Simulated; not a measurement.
# How the atoms sit in H₄SO₅

H₄SO₅, monoclinic, space group P2₁/c (No. 14), with a = 7.515 Å, b = 7.020 Å, c = 8.089 Å and β = 108.6°. This is the relaxed structure, by PBEsol.

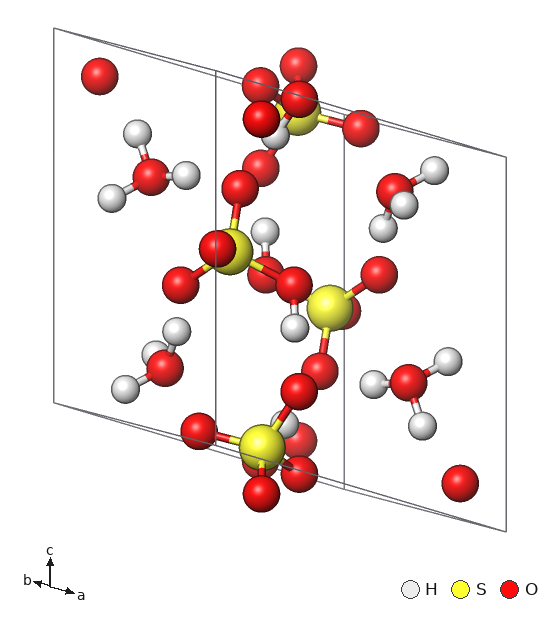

The frame is the conventional cell. Atoms beyond the cell are drawn where they complete the neighbours of those inside.

Each H has one O neighbour, 1.02–1.04 Å away. Around each S lie four O, at the corners of a distorted tetrahedron, 1.46–1.56 Å away. No two SO₄ tetrahedra have an atom in common. The bonds drawn end within small groups of atoms, which aren't bound to one another.

With 4 formula units in a cell of 404.5 Å³ the density is 1.91 g/cm³. The run says nothing on whether this crystal structure is the stable one.

The run (cell relaxation, PBEsol, H4SO5, 40 atoms, k-mesh 4×4×4, cutoff 420 eV) took 7.2 min on 4 threads of Intel Xeon Platinum 8488C (Sapphire Rapids), shared host.
